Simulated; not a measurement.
# C2H4ClGeN: single-point calculation

- system: C2H4ClGeN
- method: UKS PBE0-d4/cc-pVTZ-DK

Some settings of this run were made unusual or wrong on purpose. The geometry was changed on purpose from one at this level: PBE0-D4/def2-TZVP.

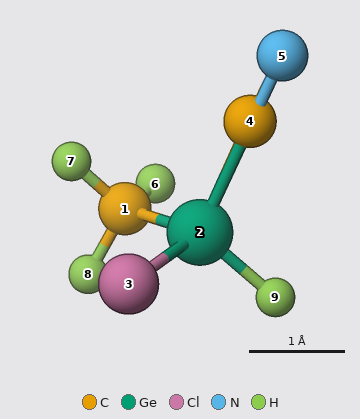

**Figure 1.** The structure (ball-and-stick view, seen at a tilt; atoms are numbered from 1 in the order of the input). Sticks mark near contacts.

**Input file**
```yaml
crystal:
  periodic: [false, false, false]
  atoms:
    - {symbol: C, position_ang: [-0.678790, -0.381145, 0.167303]}
    - {symbol: Ge, position_ang: [0.405411, -0.075941, -0.319770]}
    - {symbol: Cl, position_ang: [1.486700, -0.944666, 0.272680]}
    - {symbol: C, position_ang: [0.590708, 1.175354, 0.051300]}
    - {symbol: N, position_ang: [0.828791, 1.936381, 0.285698]}
    - {symbol: H, position_ang: [-1.145774, 0.015496, -0.066732]}
    - {symbol: H, position_ang: [-0.658428, -0.330121, 0.955221]}
    - {symbol: H, position_ang: [-0.812908, -1.166106, 0.002460]}
    - {symbol: H, position_ang: [0.497174, -0.130529, -1.385514]}
basis:
  gaussian: {orbitals: cc-pVTZ-DK}
magnetization: {spin_polarized: true, initial_magnetization: 0}
hamiltonian: {xc: {name: PBE0}, dispersion: d4}
```

Machine: 4 threads of Arm Neoverse V2, 23 GiB of memory available, shared host.

Launched with:
```bash
dft run in.yaml --threads 4 --pin off --events-out ev --progress --plain --max-ram 10444MiB
```

**What the program printed**
```
Functional definition: PBE0
  name "PBE0"
  cite "Adamo & Barone, J. Chem. Phys. 110, 6158 (1999) doi:10.1063/1.478522"
  cite "Perdew, Burke & Ernzerhof, Phys. Rev. Lett. 77, 3865 (1996) doi:10.1103/PhysRevLett.77.3865"
  parent pbe
  parameter a = 0.25
  parameter kappa = 0.804
  parameter beta = 0.06672455060314922
  exchange = (1 - a)*pbe_x(kappa = kappa, mu = beta*pi^2/3) + a*exact_x
  correlation = pbe_c(beta = beta)
1490 factors; their error is unknown
mean field evaluation 1: about -73197.8849 eV, gradient 8.7e1 eV
mean field evaluation 2: about -73192.1156 eV, gradient 8.7e1 eV
mean field evaluation 4: about -73221.9945 eV, gradient 8.3e0 eV
mean field evaluation 8: about -73222.1377 eV, gradient 1.5e-1 eV
mean field evaluation 16: about -73222.4839 eV, gradient 2.1e-4 eV
mean field -73222.48386495 eV, -2690.8766500549 hartree, gradient 1.2e-5 eV, S^2 0.000000; 0 other end points of the search recorded, 0 dependent functions left out
reference -73222.48388995 eV, -2690.8766509734 hartree; 36, 36 occupied and 187, 187 virtual orbitals, 1490 factors
Total energy: -73222.70894161 eV, -2690.8849214694 hartree
Relativity: scalar
```

**What the run reported**

```tsv
quantity	value
outcome	converged
total energy	−73222.7089 eV
mean-field energy	−73222.4839 eV
dispersion energy	−0.2251 eV
SCF solution under orbital rotations	stable
wall time	7.5 s (CPU time 27 s)
peak memory	0.93 GiB
```

**What went wrong**

The input was spoiled on purpose: squeeze. The run converged all the same; its numbers are those of the faulty input and shouldn't be used.
